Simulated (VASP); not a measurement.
Single-point calculation of Cu

- system: Cu (slab, 5 atoms in the cell)
- method: Kohn-Sham DFT of a periodic cell, PBE, VASP PAW PBE potentials, minimal, no spin polarisation (VASP 6.6.1)

The structure derives from a Materials Project entry. It belongs to a series of runs on one base structure; here: scf = ALGO=Normal IMIX=4 AMIX=0.4 BMIX=1.0 MAXMIX=-45 NELMDL=0 EDIFF=1e-06 NELM=60 empty=6; the (0 0 1) slab of Cu, cut from the database cell, not relaxed.

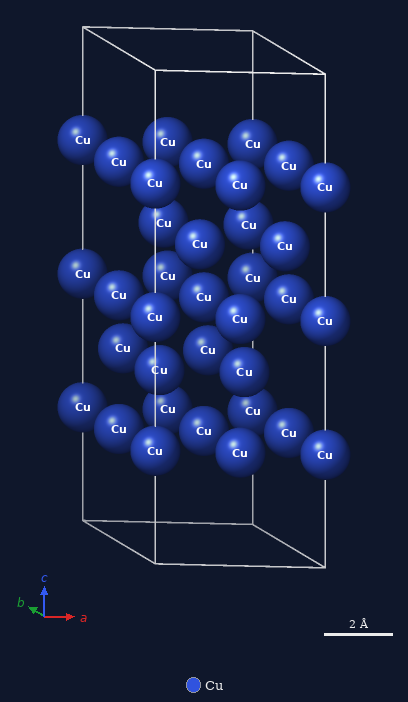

The input geometry (spheres-only view of the 2 × 2 repeat of the cell, with the vacuum cut short, seen slightly off an axis).

### INCAR
```
SYSTEM = Cu
PREC = Accurate ; ENCUT = 500
EDIFF = 1E-6 ; ISMEAR = 0
SIGMA = 0.05 ; LREAL = .FALSE.
LASPH = .TRUE. ; NELM = 60
ALGO = Normal ; ISIF = 2
LWAVE = .FALSE. ; LCHARG = .FALSE.
LDIPOL = .TRUE. ; IDIPOL = 3
DIPOL = 0.5 0.5 0.500 ; GGA = PE
IMIX = 4 ; AMIX = 0.4
BMIX = 1.0 ; MAXMIX = -45
NELMDL = 0 ; NBANDS = 34
```

### KPOINTS
```
regular mesh
0
G
  8 8 1
  0 0 0
```

### POSCAR
```
Cu
1.0
    2.5307640267      0.0000000000      0.0000000000
   -1.2653820133      2.1917059381      0.0000000000
    0.0000000000      0.0000000000     23.2618150800
Cu
5
Direct
    0.0000000000      0.0000000000      0.3224168008
    0.3333333300      0.6666666600      0.4112084004
    0.0000000000      0.0000000000      0.5000000000
    0.6666666700      0.3333333400      0.5887915996
    0.0000000000      0.0000000000      0.6775831992
```

Launched with:
```bash
cat potpaw_PBE.64/Cu/POTCAR > POTCAR
mpirun -np 1 vasp_std > vasp.out
```

### OSZICAR
```
N       E                     dE             d eps       ncg     rms          rms(c)
DAV:   1     0.462364739380E+03    0.46236E+03   -0.23879E+04   680   0.216E+03
DAV:   2     0.241489811244E+02   -0.43822E+03   -0.42599E+03   680   0.407E+02
DAV:   3    -0.204187467550E+02   -0.44568E+02   -0.42481E+02   710   0.183E+02
DAV:   4    -0.218492667505E+02   -0.14305E+01   -0.14236E+01   798   0.424E+01
DAV:   5    -0.218811094706E+02   -0.31843E-01   -0.31819E-01   790   0.510E+00    0.169E+01
DAV:   6    -0.195484044288E+02    0.23327E+01   -0.49272E+01   782   0.128E+02    0.908E+00
DAV:   7    -0.176724144251E+02    0.18760E+01   -0.98420E+00   840   0.593E+01    0.103E+00
DAV:   8    -0.176799023428E+02   -0.74879E-02   -0.57835E-01   800   0.174E+01    0.122E+00
DAV:   9    -0.176645483932E+02    0.15354E-01   -0.12586E-01   802   0.164E+01    0.890E-01
DAV:  10    -0.176506982506E+02    0.13850E-01   -0.43201E-02  1064   0.728E+00    0.383E-01
DAV:  11    -0.176492992335E+02    0.13990E-02   -0.10110E-02   970   0.346E+00    0.197E-01
DAV:  12    -0.176490076069E+02    0.29163E-03   -0.87252E-03   784   0.235E+00    0.160E-01
DAV:  13    -0.176486574703E+02    0.35014E-03   -0.20657E-03   782   0.147E+00    0.567E-02
DAV:  14    -0.176486312316E+02    0.26239E-04   -0.11567E-03   820   0.612E-01    0.590E-02
DAV:  15    -0.176485834476E+02    0.47784E-04   -0.35721E-04   784   0.556E-01    0.118E-02
DAV:  16    -0.176486294637E+02   -0.46016E-04   -0.90165E-05   728   0.240E-01    0.111E-02
DAV:  17    -0.176486441765E+02   -0.14713E-04   -0.13100E-05   780   0.753E-02    0.439E-03
DAV:  18    -0.176486619945E+02   -0.17818E-04   -0.13602E-05   756   0.101E-01    0.860E-03
DAV:  19    -0.176486684784E+02   -0.64839E-05   -0.49124E-06   688   0.528E-02    0.244E-03
DAV:  20    -0.176486750366E+02   -0.65582E-05   -0.16060E-06   478   0.347E-02    0.170E-03
DAV:  21    -0.176486830923E+02   -0.80557E-05   -0.82174E-07   484   0.138E-02    0.125E-03
DAV:  22    -0.176486863065E+02   -0.32142E-05   -0.41862E-07   448   0.115E-02    0.882E-04
DAV:  23    -0.176486870694E+02   -0.76285E-06   -0.63246E-08   444   0.520E-03
   1 F= -.17648687E+02 E0= -.17647617E+02  d E =-.214093E-02
```

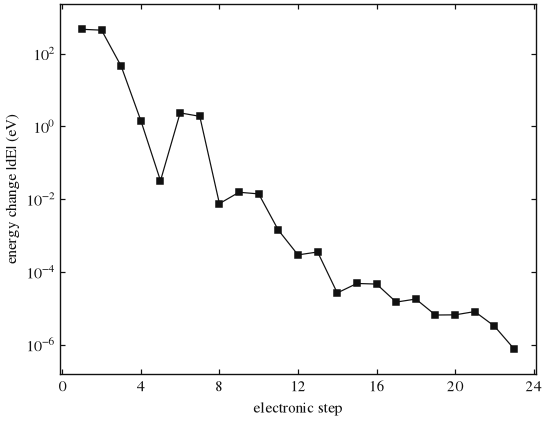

Convergence of the self-consistent field: energy change |dE| against the electronic step. It takes 23 electronic steps. The density is held fixed in the first few steps, and dE rises again when its update begins.

### Parts of OUTCAR
```
SYSTEM = Cu
   PREC = Accurate
   ENCUT = 500
   EDIFF = 1E-6
   ISMEAR = 0
   LREAL = .FALSE.
   LASPH = .TRUE.
   NELM = 60
   ISIF = 2
   GGA = PE
   IMIX = 4
   AMIX = 0.4
   NELMDL = 0

 Found     10 irreducible k-points:

 Following reciprocal coordinates:
            Coordinates               Weight
  0.000000  0.000000  0.000000      1.000000
  0.125000  0.000000  0.000000      6.000000
  0.250000  0.000000  0.000000      6.000000
  0.375000  0.000000  0.000000      6.000000
  0.500000  0.000000  0.000000      3.000000
  0.125000  0.125000  0.000000      6.000000
   k-points           NKPTS =     10   k-points in BZ     NKDIM =     10   number of bands    NBANDS=     34
   number of dos      NEDOS =    301   number of ions     NIONS =      5
   total plane-waves  NPLWV =  58320
   dimension x,y,z NGX =    18 NGY =   18 NGZ =  180
   dimension x,y,z NGXF=    36 NGYF=   36 NGZF=  360
   ions per type =               5
   NGX,Y,Z   is equivalent  to a cutoff of  11.82, 11.82, 12.86 a.u.
   NGXF,Y,Z  is equivalent  to a cutoff of  23.65, 23.65, 25.73 a.u.
 SYSTEM =  Cu
   PREC   = accura    normal or accurate (medium, high low for compatibility)
   ISTART =      0    job   : 0-new  1-cont  2-samecut
   ICHARG =      2    charge: 1-file 2-atom 10-const
   ISPIN  =      1    spin polarized calculation?
   LNONCOLLINEAR =      F non collinear calculations
   LSORBIT =      F    spin-orbit coupling
   LASPH  =      T    aspherical Exc in radial PAW
   ENCUT  =  500.0 eV  36.75 Ry    6.06 a.u.   4.61  4.61 42.41*2*pi/ulx,y,z
   NELM   =     60;   NELMIN=  2; NELMDL=  0     # of ELM steps
   EDIFF  = 0.1E-05   stopping-criterion for ELM
   LREAL  =      F    real-space projection
   EDIFFG = 0.1E-04   stopping-criterion for IOM
   NSW    =      0    number of steps for IOM
   IBRION =     -1    ionic relax: 0-MD 1-quasi-New 2-CG
   NFREE  =      0    steps in history (QN), initial steepest desc. (CG)
   ISIF   =      2    stress and relaxation
   ISYM   =      2    0-nonsym 1-usesym 2-fastsym
   POTIM  = 0.5000    time-step for ionic-motion
   TEBEG  =    0.0;   TEEND  =   0.0 temperature during run
   PSTRESS=    0.0 pullay stress
   NELECT =      55.0000    total number of electrons
   NUPDOWN=      -1.0000    fix difference up-down
   EMIN   =  10.00;   EMAX   =-10.00  energy-range for DOS
   EFERMI =   0.00;   METHOD = LEGACY
   ISMEAR =     0;   SIGMA  =   0.05  broadening in eV -4-tet -1-fermi 0-gaus
   EFERMI_NEDOS =   21; number of points for ismear=-14 and -15
   IALGO  =     38    algorithm
   IMIX   =      4    mixing-type and parameters
     AMIX     =   0.40;   BMIX     =  1.00
     AMIX_MAG =   1.60;   BMIX_MAG =  1.00
  volume/ion in A,a.u.               =      25.81       174.14
  Fermi-wavevector in a.u.,A,eV,Ry     =   1.232073  2.328281 20.653707  1.518005
  Thomas-Fermi vector in A             =   2.366858
   LORBIT       =      0    0 simple, 1 ext, 2 COOP (PROOUT), +10 PAW based schemes
   GGA     = PE    functional components
   LHFCALC =     F    Hartree Fock is set to
   AEXX    =    0.0000 exact exchange contribution
   IVDW    =     0    specifies the selected vdW correction
   LEPSILON=     F    determine dielectric tensor
   LRPA    =     F    only Hartree local field effects (RPA)
 non-spin polarized calculation
 Gauss-broadening in eV      SIGMA  =   0.05
  energy-cutoff  :      500.00
  volume of cell :      129.03
 maximum number of plane-waves:      3310
   NGX =  9   NGY =  9   NGZ = 85

 number of electron      55.0000017 magnetization

 dipolmoment           0.000000      0.000000     -0.000000 electrons x Angstroem

 Free energy of the ion-electron system (eV)
  ---------------------------------------------------
  ext. energy  EPLUGINS =         0.00000000
  ---------------------------------------------------
  free energy    TOTEN  =       -17.64868707 eV

  energy without entropy =      -17.64654614  energy(sigma->0) =      -17.64761660

 E-fermi :   0.9992     XC(G=0):  -6.5469     alpha+bet : -6.1438

 val. band max:        0.7262077163   @ k =   0.2500   0.2500   0.0000
 cond. band min:       1.0497756800   @ k =   0.3750   0.1250   0.0000
 fundamental gap:      0.3235679637
 Fermi energy:         0.9991570949

 k-point     1 :       0.0000    0.0000    0.0000
  band No.  band energies     occupation
      1      -8.3563      2.00000
      2      -7.5015      2.00000
      3      -6.1544      2.00000
      4      -4.8916      2.00000
      5      -4.3737      2.00000
      6      -2.3160      2.00000
      7      -2.3113      2.00000
      8      -2.1899      2.00000
      9      -2.1899      2.00000
     10      -2.1652      2.00000
     11      -2.1031      2.00000
     12      -2.1031      2.00000
     13      -2.1030      2.00000
     14      -2.1030      2.00000
     15      -1.9567      2.00000
     16      -1.9567      2.00000
     17      -1.9051      2.00000
     18      -1.9051      2.00000
     19      -1.7739      2.00000
     20      -1.4096      2.00000
     21      -1.4096      2.00000
     22      -1.3002      2.00000
     23      -1.3002      2.00000
     24      -0.9924      2.00000
     25      -0.9924      2.00000
     26      -0.8757      2.00000
     27      -0.8757      2.00000
     28      -0.7945      2.00000
     29      -0.7945      2.00000
     30      -0.1712      2.00000
     31       0.5185      2.00000
     32       5.0965      0.00000
     33       5.5438      0.00000
     34       6.1068      0.00000

 k-point     2 :       0.1250    0.0000    0.0000
  band No.  band energies     occupation
      1      -7.8492      2.00000
      2      -7.0110      2.00000
      3      -5.6957      2.00000
      4      -4.4829      2.00000
      5      -4.0485      2.00000
      6      -2.5019      2.00000
      7      -2.4598      2.00000
      8      -2.3958      2.00000
      9      -2.2737      2.00000
     10      -2.2562      2.00000
     11      -2.1132      2.00000
     12      -2.0256      2.00000
     13      -2.0138      2.00000
     14      -1.9797      2.00000
     15      -1.9724      2.00000
     16      -1.9258      2.00000
     17      -1.9069      2.00000
     18      -1.8187      2.00000
     19      -1.7366      2.00000
     20      -1.5821      2.00000
     21      -1.4795      2.00000
     22      -1.4038      2.00000
     23      -1.3088      2.00000
     24      -1.2237      2.00000
     25      -1.0743      2.00000
     26      -1.0150      2.00000
     27      -0.8704      2.00000
     28      -0.7742      2.00000
     29      -0.5324      2.00000
     30       0.6805      2.00000
     31       1.6497      0.00000
     32       5.5005      0.00000
     33       6.0254      0.00000
     34       6.5179      0.00000

 k-point     3 :       0.2500    0.0000    0.0000
  band No.  band energies     occupation
      1      -6.4351      2.00000
      2      -5.6930      2.00000
      3      -4.5949      2.00000
      4      -3.6790      2.00000
      5      -3.4556      2.00000
      6      -2.9668      2.00000
      7      -2.7479      2.00000
      8      -2.6111      2.00000
      9      -2.5863      2.00000
     10      -2.3559      2.00000
     11      -2.2257      2.00000
     12      -2.1186      2.00000
     13      -1.9245      2.00000
     14      -1.9138      2.00000
     15      -1.8929      2.00000
     16      -1.8636      2.00000
     17      -1.7162      2.00000
     18      -1.6029      2.00000
     19      -1.4758      2.00000
     20      -1.4521      2.00000
     21      -1.3146      2.00000
     22      -1.2767      2.00000
     23      -1.2382      2.00000
     24      -1.1991      2.00000
     25      -1.0321      2.00000
     26      -0.8648      2.00000
     27      -0.7653      2.00000
     28      -0.7409      2.00000
     29       0.3195      2.00000
     30       2.1312      0.00000
     31       3.7611      0.00000
     32       6.6817      0.00000
     33       7.4666      0.00000
     34       7.8318      0.00000

 k-point     4 :       0.3750    0.0000    0.0000
  band No.  band energies     occupation
      1      -4.7217      2.00000
      2      -4.3673      2.00000
      3      -3.9858      2.00000
      4      -3.6065      2.00000
      5      -3.4935      2.00000
      6      -3.2185      2.00000
      7      -3.0518      2.00000
      8      -2.8701      2.00000
      9      -2.5444      2.00000
     10      -2.2707      2.00000
     11      -2.0457      2.00000
     12      -1.9955      2.00000
     13      -1.8484      2.00000
     14      -1.7631      2.00000
     15      -1.7462      2.00000
     16      -1.3832      2.00000
     17      -1.2790      2.00000
     18      -1.0589      2.00000
     19      -1.0082      2.00000
     20      -0.9160      2.00000
     21      -0.8856      2.00000
     22      -0.8760      2.00000
     23      -0.8457      2.00000
     24      -0.7981      2.00000
     25      -0.7627      2.00000
     26      -0.6938      2.00000
     27      -0.6293      2.00000
     28       0.0616      2.00000
     29       1.7615      0.00000
     30       3.8569      0.00000
     31       6.3461      0.00000
     32       6.8024      0.00000
     33       7.4453      0.00000
     34       8.7206      0.00000

 k-point     5 :       0.5000    0.0000    0.0000
  band No.  band energies     occupation
      1      -4.1627      2.00000
      2      -4.0102      2.00000
      3      -3.8444      2.00000
      4      -3.6662      2.00000
      5      -3.6658      2.00000
      6      -3.2429      2.00000
      7      -3.2335      2.00000
      8      -2.9523      2.00000
      9      -2.5346      2.00000
     10      -2.3636      2.00000
     11      -2.1087      2.00000
     12      -1.8190      2.00000
     13      -1.8025      2.00000
     14      -1.6312      2.00000
     15      -1.4205      2.00000
     16      -1.3698      2.00000
     17      -0.9942      2.00000
     18      -0.9563      2.00000
     19      -0.7904      2.00000
     20      -0.7722      2.00000
     21      -0.7232      2.00000
     22      -0.7152      2.00000
     23      -0.6079      2.00000
     24      -0.5782      2.00000
     25      -0.5765      2.00000
     26       0.6899      2.00000
     27       1.3116      0.00000
     28       1.6223      0.00000
     29       2.3302      0.00000
     30       2.4888      0.00000
     31       5.6871      0.00000
     32       6.1801      0.00000
     33       6.2932      0.00000
     34       7.9156      0.00000

 k-point     6 :       0.1250    0.1250    0.0000
  band No.  band energies     occupation
      1      -6.8813      2.00000
      2      -6.0942      2.00000
      3      -4.8881      2.00000
      4      -3.8170      2.00000
      5      -3.5366      2.00000
      6      -2.8330      2.00000
      7      -2.6560      2.00000
      8      -2.6118      2.00000
      9      -2.4936      2.00000
     10      -2.4565      2.00000
     11      -2.2628      2.00000
     12      -2.1831      2.00000
     13      -2.0651      2.00000
     14      -1.9886      2.00000
     15      -1.9367      2.00000
     16      -1.8532      2.00000
     17      -1.7098      2.00000
     18      -1.5918      2.00000
     19      -1.5639      2.00000
     20      -1.4756      2.00000
     21      -1.3758      2.00000
     22      -1.3329      2.00000
     23      -1.3263      2.00000
     24      -1.2089      2.00000
     25      -1.0235      2.00000
     26      -0.9870      2.00000
     27      -0.8772      2.00000
     28      -0.6677      2.00000
     29       0.0695      2.00000
     30       1.7158      0.00000
     31       3.1437      0.00000
     32       6.2964      0.00000
     33       6.9895      0.00000
     34       7.3877      0.00000

 [... further k-points ...]

------------------------ aborting loop because EDIFF is reached ----------------------------------------

 vacuum level on the upper side and lower side of the slab       (xc-potential included)        -0.238        -0.238

  FORCE on cell =-STRESS in cart. coord.  units (eV):
  Direction    XX          YY          ZZ          XY          YZ          ZX
  --------------------------------------------------------------------------------------
  -------------------------------------------------------------------------------------
  Total        1.1142548      1.1142548      1.4377979      0.0000000      0.0000000     -0.0000000
  in kB       13.8362227     13.8362227     17.8538099      0.0000000      0.0000000     -0.0000000
  external PRESSURE =      15.1754185 kB  Pullay stress =       0.0000000 kB

 VOLUME and BASIS-vectors are now :
 -----------------------------------------------------------------------------
  energy-cutoff  :      500.00
  volume of cell :      129.03
      direct lattice vectors                 reciprocal lattice vectors
     2.530764027  0.000000000  0.000000000     0.395137591  0.228132794  0.000000000
    -1.265382013  2.191705938  0.000000000     0.000000000  0.456265589  0.000000000
     0.000000000  0.000000000 23.261815080     0.000000000  0.000000000  0.042988907

 POSITION                                       TOTAL-FORCE (eV/Angst)
 -----------------------------------------------------------------------------------
      0.00000      0.00000      7.50000         0.000000      0.000000     -0.211283
      0.00000      1.46114      9.56545        -0.000000     -0.000000      0.052498
      0.00000      0.00000     11.63091         0.000000      0.000000      0.000000
      1.26538      0.73057     13.69636        -0.000000      0.000000     -0.052498
      0.00000      0.00000     15.76182         0.000000      0.000000      0.211283
 -----------------------------------------------------------------------------------
    total drift:                                0.000000      0.000000     -0.000000

  FREE ENERGIE OF THE ION-ELECTRON SYSTEM (eV)
  ---------------------------------------------------
  free  energy   TOTEN  =       -17.6486870694 eV

  energy  without entropy=      -17.6465461381  energy(sigma->0) =      -17.64761660

 vacuum level on the upper side and lower side of the slab         5.604         5.604
```

### CONTCAR
```
Cu
   1.00000000000000
     2.5307640267000000    0.0000000000000000    0.0000000000000000
    -1.2653820133000000    2.1917059381000001    0.0000000000000000
     0.0000000000000000    0.0000000000000000   23.2618150800000016
  Cu
     5
Direct
     0.0000000000000000    0.0000000000000000    0.3224168007999992
     0.3333333300000021    0.6666666599999971    0.4112084003999996
     0.0000000000000000    0.0000000000000000    0.5000000000000000
     0.6666666699999979    0.3333333400000029    0.5887915996000004
     0.0000000000000000    0.0000000000000000    0.6775831992000008

  0.00000000E+00  0.00000000E+00  0.00000000E+00
  0.00000000E+00  0.00000000E+00  0.00000000E+00
  0.00000000E+00  0.00000000E+00  0.00000000E+00
  0.00000000E+00  0.00000000E+00  0.00000000E+00
  0.00000000E+00  0.00000000E+00  0.00000000E+00
```

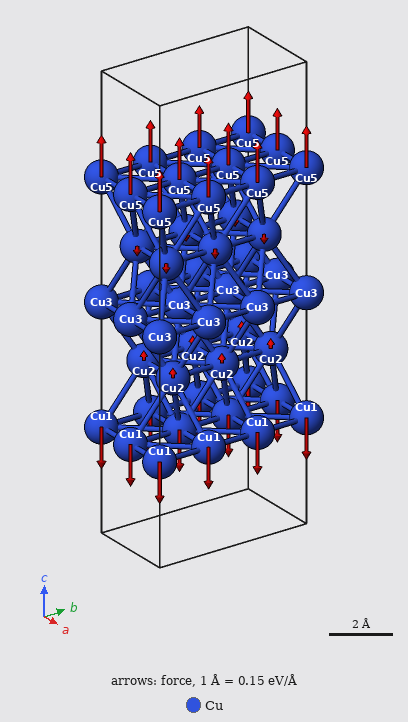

Forces on the atoms as red arrows (ball-and-stick view of the 2 × 3 repeat of the cell, with the vacuum cut short, seen slightly off an axis; atoms are numbered from 1 in the order of the input). The largest act on Cu1, Cu5 (0.21 eV/Å). The geometry is not a stationary point of this energy.

### Results in brief

- outcome: converged
- electrons treated: 55
- free energy: −17.6487 eV
- Fermi energy: 0.999 eV
- gap on the k-point mesh: none (metallic)
- largest force (length of the vector): 0.211 eV/Å
- hardware: 1 thread of Intel Xeon (Granite Rapids), 64 GiB of memory available, shared host
- wall time: 35 s
- peak memory: 0.23 GiB
